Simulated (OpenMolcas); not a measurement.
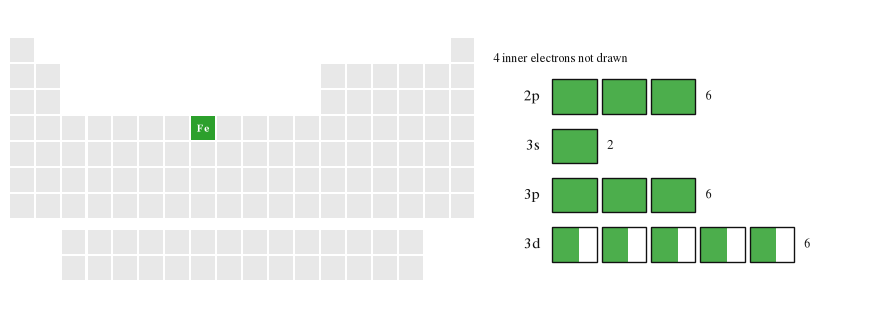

**Figure 1.** Left, the place of iron in the periodic table; right, the outer shells of the leading configuration of the lowest level: a box for each of the 2l + 1 orbitals, shaded by the share of the shell that is filled, with the electron count at the right.

Multiconfigurational calculation for Fe²⁺ (part 1 of 2)

- system: Fe²⁺, among 6 point charges of −2 e at 1.82 Å, trigonal antiprism (D3d), axial distortion 0.91, whose field is part of the energies.
- method: state-averaged CASSCF, active space 6 electrons in the shell 3d, basis ANO-RCC-VDZP, DKH2 scalar Hamiltonian, spin-orbit coupling by RASSI with atomic mean-field integrals (OpenMolcas)

### Input file
```
&GATEWAY
Coord
1

Fe 0.0 0.0 0.0
Basis=ANO-RCC-VDZP
Group=XYZ
NoMove
AngMom=0.0 0.0 0.0
AMFI
XField
3 Angstrom 0
0.000000 1.390302 1.174505 -2.000000
1.204036 -0.695151 1.174505 -2.000000
1.204036 0.695151 -1.174505 -2.000000
&SEWARD
&RASSCF
FileOrb=start.orb
Symmetry=1
Spin=5
nActEl=6 0 0
Inactive=3 6
Ras2=5 0
CIRoot=5 5 1
SDav=5
CIMx=300
Iter=120 100
PrWF=0.3
OrbListing=Nothing
MaxOrb=0
SupSym
1
10 4 5 6 7 8 11 12 13 14 15
0
>>> COPY $Project.JobIph JOB001
&RASSCF
FileOrb=start.orb
Symmetry=1
Spin=3
nActEl=6 0 0
Inactive=3 6
Ras2=5 0
CIRoot=45 45 1
SDav=45
CIMx=300
Iter=120 100
PrWF=0.3
OrbListing=Nothing
MaxOrb=0
SupSym
1
10 4 5 6 7 8 11 12 13 14 15
0
>>> COPY $Project.JobIph JOB002
&RASSCF
FileOrb=start.orb
Symmetry=1
Spin=1
nActEl=6 0 0
Inactive=3 6
Ras2=5 0
CIRoot=50 50 1
SDav=50
CIMx=300
Iter=120 100
PrWF=0.3
OrbListing=Nothing
MaxOrb=0
SupSym
1
10 4 5 6 7 8 11 12 13 14 15
0
>>> COPY $Project.JobIph JOB003
&RASSI
NrOfJobIphs=3 5 45 50
1 2 3 4 5
1 2 3 4 5 6 7 8 9 10 11 12 13 14 15 16 17 18 19 20 21 22 23 24 25 26 27
28 29 30 31 32 33 34 35 36 37 38 39 40 41 42 43 44 45
1 2 3 4 5 6 7 8 9 10 11 12 13 14 15 16 17 18 19 20 21 22 23 24 25 26 27
28 29 30 31 32 33 34 35 36 37 38 39 40 41 42 43 44 45 46 47 48 49 50
IphNames
JOB001
JOB002
JOB003
EJob
SpinOrbit
DIPRint=1.0
SOCoupling=1000.0
Subsets=2
Property=9
'ANGMOM' 1 'ANGMOM' 2 'ANGMOM' 3 'MLTPL  1' 1 'MLTPL  1' 2 'MLTPL  1' 3
'AMFI' 1 'AMFI' 2 'AMFI' 3
SOProperty=3
'ANGMOM' 1 'ANGMOM' 2 'ANGMOM' 3
```

The file start.orb holds starting orbitals from an earlier step. A driver script formed the levels outside the program, from RASSI's spin-orbit matrix and the active-space energies, averaged over the components of each term or state.

Hardware: 1 CPU thread, shared host.

Launched with:
```bash
OMP_NUM_THREADS=1 MOLCAS_MEM=1689 MOLCAS_PROJECT=a pymolcas a.inp > a.log  # once for each step of the input, in one work folder
```

### The program's output (extracts)
```
--- SEWARD ---
Basis set label: FE.ANO-RCC...5S4P2D1F.

      Electronic valence basis set:
      ------------------
      Associated Effective Charge  26.000000 au
      Associated Actual Charge     26.000000 au
      Nuclear Model: Point charge

      Shell  nPrim  nBasis  Cartesian Spherical Contaminant
         s      21       5        X
         p      15       4        X
         d      10       2                 X
         f       6       1                 X
                  Relativistic Douglas-Kroll-Hess integrals:
                    - DKH order of Hamiltonian: 2
                    - DKH order of Properties : 0
                  Atomic mean-field integrals
--- RASSCF ---
Wave function specifications:
      -----------------------------

      Number of closed shell electrons          18
      Number of electrons in active shells       6
      Max number of holes in RAS1 space          0
      Max nr of electrons in RAS3 space          0
      Number of inactive orbitals                9
      Number of active orbitals                  5
      Number of secondary orbitals              20
      Spin quantum number                      2.0
      State symmetry                             1
Orbital specifications:
      -----------------------

      Symmetry species                           1   2
                                                ag  au
      Frozen orbitals                            0   0
      Inactive orbitals                          3   6
      Active orbitals                            5   0
      RAS1 orbitals                              0   0
      RAS2 orbitals                              5   0
      RAS3 orbitals                              0   0
      Secondary orbitals                         7  13
      Deleted orbitals                           0   0
      Number of basis functions                 15  19
      Number of CSFs                             5
      Number of root(s) required                 5
      Iter CI   SX   CI       RASSCF       Energy    max ROT     max BLB   max BLB  Level Ln srch  Step   QN
          iter iter root      energy       change     param      element    value   shift minimum  type update
 Nr of preliminary CI iterations:   1
      Total energies have been shifted. Add                -1000.00 au
        1   1    6    0  -277.47885599    0.00E+00   9.92E-02    5  12 1  1.67E-01*  0.00   0.00    SX    NO
        2   1    7    0  -277.49787062   -1.90E-02*  7.66E-02    4  10 2  1.63E-01*  0.00   0.00    SX    NO
        3   1    6    0  -277.49816488   -2.94E-04* -6.84E-02    6  12 2 -1.49E-01*  0.00   0.00    SX    NO
        4   1    7    0  -277.50216528   -4.00E-03*  6.64E-02    4  10 2  1.41E-01*  0.00   0.00    SX    NO
        5   1    6    0  -277.50163999    5.25E-04*  2.11E-02    4  10 2 -1.37E-01*  0.00   0.50    LS   YES
        6   1    6    0  -277.51764608   -1.60E-02*  1.15E-02    6  12 2 -4.75E-02*  0.00   1.57    LS   YES
        7   1    5    0  -277.52006805   -2.42E-03* -1.09E-03    5  12 1  2.49E-03*  0.00   1.05    QN   YES
        8   1    5    0  -277.52008140   -1.34E-05* -7.55E-05    4  10 2  5.89E-04*  0.00   1.06    QN   YES
        9   1    4    0  -277.52008159   -1.87E-07* -5.28E-06    4  10 2  4.62E-05   0.00   1.07    QN   YES
       10   1    3    0  -277.52008159   -1.31E-09  -7.67E-07    3   9 1 -1.17E-06   0.00   1.02    QN   YES
      Convergence after 10 iterations
       11   1    3    0  -277.52008159   -5.00E-12  -7.67E-07    6  13 1  2.88E-07   0.00   1.02    QN   YES
      Natural orbitals and occupation numbers for root  1
      sym 1:   1.000000   1.000000   1.000000   1.000000   2.000000
      Natural orbitals and occupation numbers for root  2
      sym 1:   2.000000   1.000000   1.000000   1.000000   1.000000
      Natural orbitals and occupation numbers for root  3
      sym 1:   1.000000   1.000000   2.000000   1.000000   1.000000
::    RASSCF root number  1 Total energy:  -1277.54950099
::    RASSCF root number  2 Total energy:  -1277.54950093
::    RASSCF root number  3 Total energy:  -1277.52105524
::    RASSCF root number  4 Total energy:  -1277.49017542
::    RASSCF root number  5 Total energy:  -1277.49017537
--- RASSCF ---
Wave function specifications:
      -----------------------------

      Number of closed shell electrons          18
      Number of electrons in active shells       6
      Max number of holes in RAS1 space          0
      Max nr of electrons in RAS3 space          0
      Number of inactive orbitals                9
      Number of active orbitals                  5
      Number of secondary orbitals              20
      Spin quantum number                      1.0
      State symmetry                             1
Orbital specifications:
      -----------------------

      Symmetry species                           1   2
                                                ag  au
      Frozen orbitals                            0   0
      Inactive orbitals                          3   6
      Active orbitals                            5   0
      RAS1 orbitals                              0   0
      RAS2 orbitals                              5   0
      RAS3 orbitals                              0   0
      Secondary orbitals                         7  13
      Deleted orbitals                           0   0
      Number of basis functions                 15  19
      Number of CSFs                            45
      Number of root(s) required                45
      Iter CI   SX   CI       RASSCF       Energy    max ROT     max BLB   max BLB  Level Ln srch  Step   QN
          iter iter root      energy       change     param      element    value   shift minimum  type update
 Nr of preliminary CI iterations:   1
      Total energies have been shifted. Add                -1000.00 au
        1   1    6    0  -277.36672341    0.00E+00  -1.39E-02    5  12 1 -2.04E-02*  0.00   0.00    SX    NO
        2   1    6    0  -277.36702755   -3.04E-04* -1.10E-02    4  10 2 -2.69E-02*  0.00   0.00    SX    NO
        3   1    6    0  -277.36703038   -2.83E-06* -1.17E-02    4  10 2  2.31E-02*  0.00   0.00    SX    NO
        4   1    6    0  -277.36700620    2.42E-05* -1.17E-02    4  10 2 -2.41E-02*  0.00   0.00    SX    NO
        5   1    6    0  -277.36700084    5.35E-06*  8.04E-03    4  10 2  2.43E-02*  0.00   0.50    SX   YES
        6   1    6    0  -277.36749549   -4.95E-04*  2.11E-03    4  10 2 -8.76E-03*  0.00   0.73    QN   YES
        7   1    4    0  -277.36757133   -7.58E-05* -4.54E-05    6  12 2 -1.26E-04*  0.00   1.02    QN   YES
        8   1    3    0  -277.36757135   -2.69E-08*  8.19E-07    5  11 2  6.20E-06   0.00   1.00    QN   YES
        9   1    2    0  -277.36757135   -2.30E-11  -1.69E-07    4  10 2  1.02E-06   0.00   1.17    QN   YES
      Convergence after  9 iterations
       10   1    2    0  -277.36757135    0.00E+00  -1.69E-07    4   7 2  4.76E-08   0.00   1.17    QN   YES
      Natural orbitals and occupation numbers for root  1
      sym 1:   1.920253   0.837131   1.211498   0.282494   1.748623
      Natural orbitals and occupation numbers for root  2
      sym 1:   1.913042   0.280121   1.212353   0.839148   1.755337
      Natural orbitals and occupation numbers for root  3
      sym 1:   1.485382   0.588863   1.851513   0.588862   1.485380
::    RASSCF root number  1 Total energy:  -1277.46521030
::    RASSCF root number  2 Total energy:  -1277.46521028
::    RASSCF root number  3 Total energy:  -1277.45779852
::    RASSCF root number  4 Total energy:  -1277.44975596
::    RASSCF root number  5 Total energy:  -1277.44672883
::    RASSCF root number  6 Total energy:  -1277.44672880
::    RASSCF root number  7 Total energy:  -1277.44307232
::    RASSCF root number  8 Total energy:  -1277.43305397
::    RASSCF root number  9 Total energy:  -1277.43305393
::    RASSCF root number 10 Total energy:  -1277.42949398
::    RASSCF root number 11 Total energy:  -1277.42949398
::    RASSCF root number 12 Total energy:  -1277.42384851
::    RASSCF root number 13 Total energy:  -1277.41639545
::    RASSCF root number 14 Total energy:  -1277.41639540
::    RASSCF root number 15 Total energy:  -1277.41385116
::    RASSCF root number 16 Total energy:  -1277.40792966
::    RASSCF root number 17 Total energy:  -1277.40792963
::    RASSCF root number 18 Total energy:  -1277.40126534
::    RASSCF root number 19 Total energy:  -1277.40012054
::    RASSCF root number 20 Total energy:  -1277.40012053
::    RASSCF root number 21 Total energy:  -1277.39620800
::    RASSCF root number 22 Total energy:  -1277.39374850
::    RASSCF root number 23 Total energy:  -1277.39374845
::    RASSCF root number 24 Total energy:  -1277.38575912
::    RASSCF root number 25 Total energy:  -1277.38575905
::    RASSCF root number 26 Total energy:  -1277.37879598
::    RASSCF root number 27 Total energy:  -1277.37091536
::    RASSCF root number 28 Total energy:  -1277.36630750
::    RASSCF root number 29 Total energy:  -1277.36278306
::    RASSCF root number 30 Total energy:  -1277.36278302
--- RASSCF ---
Wave function specifications:
      -----------------------------

      Number of closed shell electrons          18
      Number of electrons in active shells       6
      Max number of holes in RAS1 space          0
      Max nr of electrons in RAS3 space          0
      Number of inactive orbitals                9
      Number of active orbitals                  5
      Number of secondary orbitals              20
      Spin quantum number                      0.0
      State symmetry                             1
Orbital specifications:
      -----------------------

      Symmetry species                           1   2
                                                ag  au
      Frozen orbitals                            0   0
      Inactive orbitals                          3   6
      Active orbitals                            5   0
      RAS1 orbitals                              0   0
      RAS2 orbitals                              5   0
      RAS3 orbitals                              0   0
      Secondary orbitals                         7  13
      Deleted orbitals                           0   0
      Number of basis functions                 15  19
      Number of CSFs                            50
      Number of root(s) required                50
      Iter CI   SX   CI       RASSCF       Energy    max ROT     max BLB   max BLB  Level Ln srch  Step   QN
          iter iter root      energy       change     param      element    value   shift minimum  type update
 Nr of preliminary CI iterations:   1
      Total energies have been shifted. Add                -1000.00 au
        1   1    5    0  -277.29173799    0.00E+00   6.31E-03    5  12 1 -9.34E-03*  0.00   0.00    SX    NO
        2   1    6    0  -277.29181250   -7.45E-05* -5.06E-03    5  11 2 -1.34E-02*  0.00   0.00    SX    NO
        3   1    6    0  -277.29181043    2.07E-06*  5.39E-03    5  11 2  1.16E-02*  0.00   0.00    SX    NO
        4   1    6    0  -277.29180387    6.56E-06* -5.46E-03    4  10 2 -1.21E-02*  0.00   0.00    SX    NO
        5   1    6    0  -277.29179944    4.44E-06* -3.83E-03    4  10 2  1.23E-02*  0.00   0.50    SX   YES
        6   1    6    0  -277.29192465   -1.25E-04* -1.06E-03    4  10 2 -4.79E-03*  0.00   0.72    QN   YES
        7   1    4    0  -277.29194717   -2.25E-05*  1.19E-05    6  12 2 -3.79E-05   0.00   1.01    QN   YES
        8   1    3    0  -277.29194717   -2.25E-09   2.10E-07    5  11 2  1.51E-06   0.00   1.00    QN   YES
      Convergence after  8 iterations
        9   1    3    0  -277.29194717   -2.96E-12   2.10E-07    4  10 2  2.53E-07   0.00   1.00    QN   YES
      Natural orbitals and occupation numbers for root  1
      sym 1:   1.937409   0.095700   1.933782   0.095700   1.937409
      Natural orbitals and occupation numbers for root  2
      sym 1:   1.195101   0.814516   1.957357   0.284022   1.749003
      Natural orbitals and occupation numbers for root  3
      sym 1:   1.950103   0.283994   1.192563   0.814531   1.758810
::    RASSCF root number  1 Total energy:  -1277.44078364
::    RASSCF root number  2 Total energy:  -1277.42011954
::    RASSCF root number  3 Total energy:  -1277.42011952
::    RASSCF root number  4 Total energy:  -1277.41092566
::    RASSCF root number  5 Total energy:  -1277.39574891
::    RASSCF root number  6 Total energy:  -1277.39574889
::    RASSCF root number  7 Total energy:  -1277.39338772
::    RASSCF root number  8 Total energy:  -1277.38258237
::    RASSCF root number  9 Total energy:  -1277.38258233
::    RASSCF root number 10 Total energy:  -1277.37865040
::    RASSCF root number 11 Total energy:  -1277.36886065
::    RASSCF root number 12 Total energy:  -1277.36886059
::    RASSCF root number 13 Total energy:  -1277.36222284
::    RASSCF root number 14 Total energy:  -1277.36184052
::    RASSCF root number 15 Total energy:  -1277.36184051
::    RASSCF root number 16 Total energy:  -1277.36073722
::    RASSCF root number 17 Total energy:  -1277.35727727
::    RASSCF root number 18 Total energy:  -1277.34799737
::    RASSCF root number 19 Total energy:  -1277.34357085
::    RASSCF root number 20 Total energy:  -1277.34357083
::    RASSCF root number 21 Total energy:  -1277.34090594
::    RASSCF root number 22 Total energy:  -1277.34090594
::    RASSCF root number 23 Total energy:  -1277.33204051
::    RASSCF root number 24 Total energy:  -1277.32891813
::    RASSCF root number 25 Total energy:  -1277.32891808
::    RASSCF root number 26 Total energy:  -1277.31739806
::    RASSCF root number 27 Total energy:  -1277.31176675
::    RASSCF root number 28 Total energy:  -1277.30924463
::    RASSCF root number 29 Total energy:  -1277.30924462
::    RASSCF root number 30 Total energy:  -1277.29822037
```

(Continued in part 2.) Outcome of the run: converged.

Timing: the OpenMolcas run behind this took 23 s of wall time on one thread (processor not recorded).
